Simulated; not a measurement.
# Structure of RbCo₂Se₂

RbCo₂Se₂ (space group I4/mmm, No. 139), with a = 3.906 Å and c = 13.922 Å. This is the relaxed structure, by PBE.

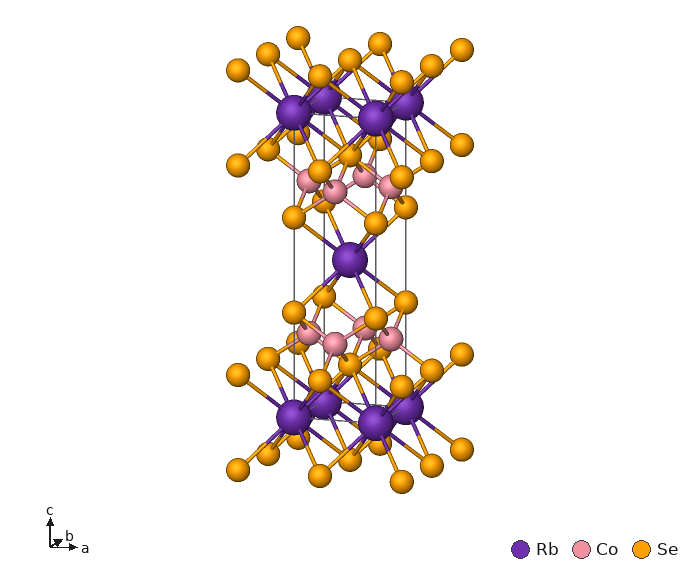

The frame is the conventional cell. Atoms beyond the cell are drawn where they complete the neighbours of those inside.

Around each Rb lie eight Se, at the corners of a cube, 3.51 Å away. Around each Co lie four Se, at the corners of a tetrahedron, 2.35 Å away. The RbSe₈ cubes share faces and edges with one another. The CoSe₄ tetrahedra share edges and corners with one another. Each Se is bound to four Co and four Rb. The bonds link all atoms into one three-dimensional net.

With 2 formula units in a cell of 212.4 Å³ the density is 5.65 g/cm³. The structure is taken as given: this run doesn't tell whether it is the form that the compound takes at room conditions.

The run (cell relaxation, PBE, spin-polarised, RbCo2Se2, 5 atoms, k-mesh 10×10×10, cutoff 420 eV) took 51 s on 8 threads of Arm Neoverse V1, shared host.
